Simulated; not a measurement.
Single-point calculation of C3H5O (charge +1)

System: C3H5O, charge +1.
Method: RKS PBE0-D4/def2-TZVPP.

The geometry comes from this level: PBE0-D4/def2-TZVP.

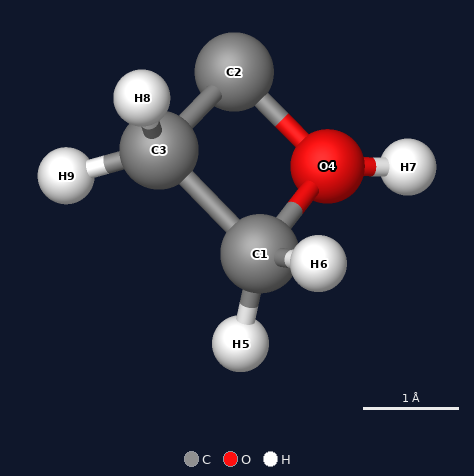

**Figure 1.** The input geometry (ball-and-stick view, seen at a tilt; atoms are numbered from 1 in the order of the input).

### The input
```yaml
crystal:
  periodic: [false, false, false]
  atoms:
    - {symbol: C, position_ang: [-0.104829, 0.660681, -0.415019]}
    - {symbol: C, position_ang: [0.278090, -0.949087, 1.000270]}
    - {symbol: C, position_ang: [-0.246749, -0.856873, -0.398205]}
    - {symbol: O, position_ang: [0.413257, 0.442552, 0.997979]}
    - {symbol: H, position_ang: [-1.003542, 1.271613, -0.366483]}
    - {symbol: H, position_ang: [0.687744, 1.106322, -1.012103]}
    - {symbol: H, position_ang: [0.746731, 1.004813, 1.727731]}
    - {symbol: H, position_ang: [0.380179, -1.421764, -1.096960]}
    - {symbol: H, position_ang: [-1.262543, -1.261153, -0.469806]}
basis:
  gaussian: {orbitals: def2-TZVPP}
total_charge: 1
hamiltonian: {xc: pbe0, dispersion: d4}
output: {orbitals: {seedname: orbitals}}
```

Machine: 2 threads of Arm Neoverse V1, 23 GiB of memory available, shared host.

Launched with:
```bash
dft run in.yaml --threads 2 --pin off --events-out ev --progress --plain --max-ram 4352MiB
```

### What the program printed
```
Functional definition: PBE0
  name "PBE0"
  cite "Adamo & Barone, J. Chem. Phys. 110, 6158 (1999) doi:10.1063/1.478522"
  cite "Perdew, Burke & Ernzerhof, Phys. Rev. Lett. 77, 3865 (1996) doi:10.1103/PhysRevLett.77.3865"
  parent pbe
  parameter a = 0.25
  parameter kappa = 0.804
  parameter beta = 0.06672455060314922
  exchange = (1 - a)*pbe_x(kappa = kappa, mu = beta*pi^2/3) + a*exact_x
  correlation = pbe_c(beta = beta)
986 factors; their error is unknown
mean field evaluation 1: about -5212.5564 eV, gradient 7.3e1 eV
mean field evaluation 2: about -5206.7555 eV, gradient 9.2e1 eV
mean field evaluation 4: about -5222.9424 eV, gradient 5.4e0 eV
mean field evaluation 8: about -5222.9839 eV, gradient 6.0e-1 eV
mean field -5222.98438139 eV, -191.9411357502 hartree, gradient 7.1e-5 eV, S^2 0.000000; 0 other end points of the search recorded, 0 dependent functions left out
reference -5222.98440718 eV, -191.9411366980 hartree; 15, 15 occupied and 179, 179 virtual orbitals, 986 factors
Total energy: -5223.07374085 eV, -191.9444196498 hartree
```

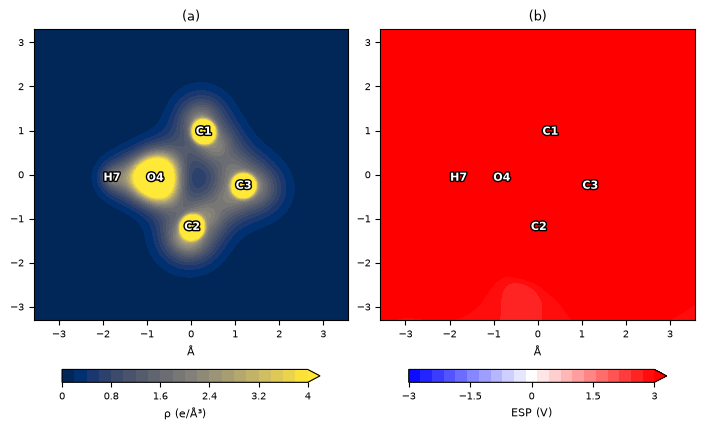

**Figure 2.** (a) total electron density; (b) molecular electrostatic potential on the plane of atoms C1, O4 and H7. Atoms in the plane: C, O and H. C–O (1.40 Å): ρ is about 2.1 e/Å³ halfway, with its minimum of 1.6 e/Å³ about 0.5 Å from C. C–C (1.50 Å): ρ at the midpoint is about 1.9 e/Å³. O–H (0.98 Å): ρ is about 3.8 e/Å³ halfway, with its minimum of 2.3 e/Å³ about 0.8 Å from O. C–O (1.52 Å): ρ at the midpoint is about 1.5 e/Å³, with its minimum of 1.2 e/Å³ about 0.6 Å from C. The potential has no marked negative region in this plane.

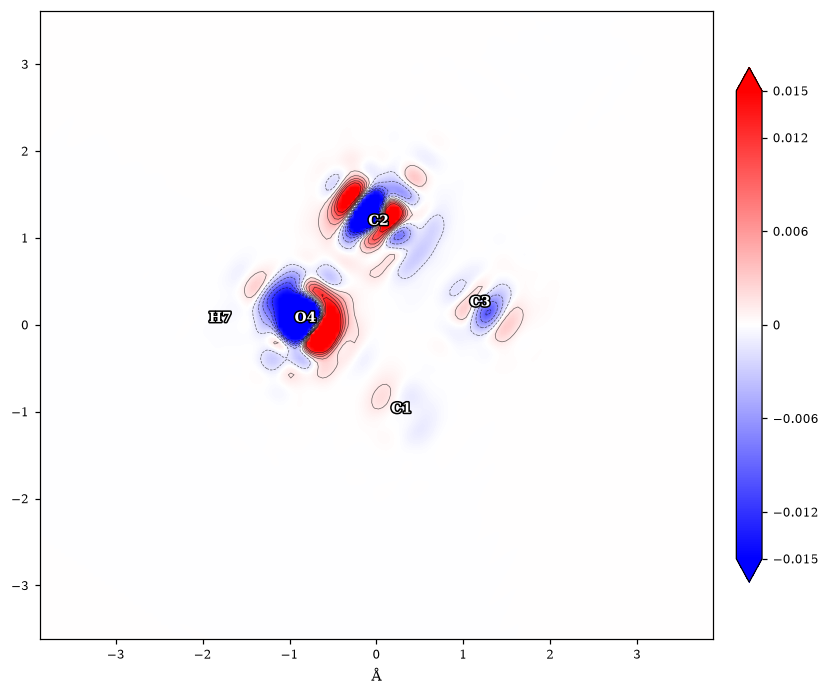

**Figure 3.** One frontier orbital on the plane of atoms C2, O4 and H7 (values in Å⁻³ᐟ²; the overall sign is arbitrary). The LUMO, at −8.06 eV. It lies mainly on C2 (70 %), O4 (15 %) and C3 (10 %).

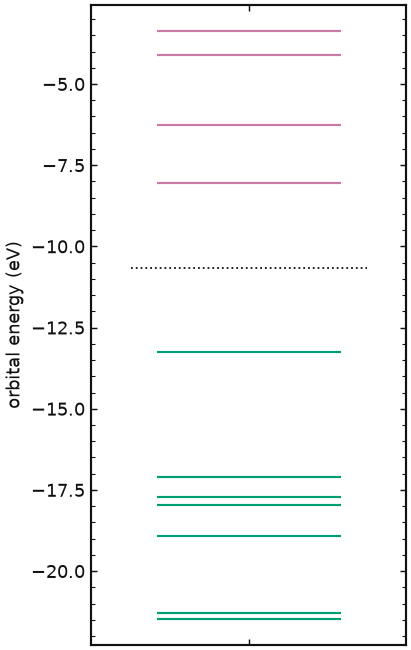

**Figure 4.** Orbital energies near the frontier; the dotted line parts filled from empty levels, and levels within 0.02 eV of each other stand side by side. Highest filled −13.24 eV, lowest empty −8.06 eV, 5.18 eV apart.

### Results in brief

```json
{"quantity": "outcome", "value": "converged"}
{"quantity": "total energy", "value": "−5223.0737 eV"}
{"quantity": "mean-field energy", "value": "−5222.9844 eV"}
{"quantity": "dispersion energy", "value": "−0.0893 eV"}
{"quantity": "SCF solution under orbital rotations", "value": "stable"}
{"quantity": "HOMO", "value": "−13.24 eV"}
{"quantity": "LUMO", "value": "−8.06 eV"}
{"quantity": "wall time", "value": "2.5 s (CPU time 4.7 s)"}
{"quantity": "peak memory", "value": "0.36 GiB"}
```
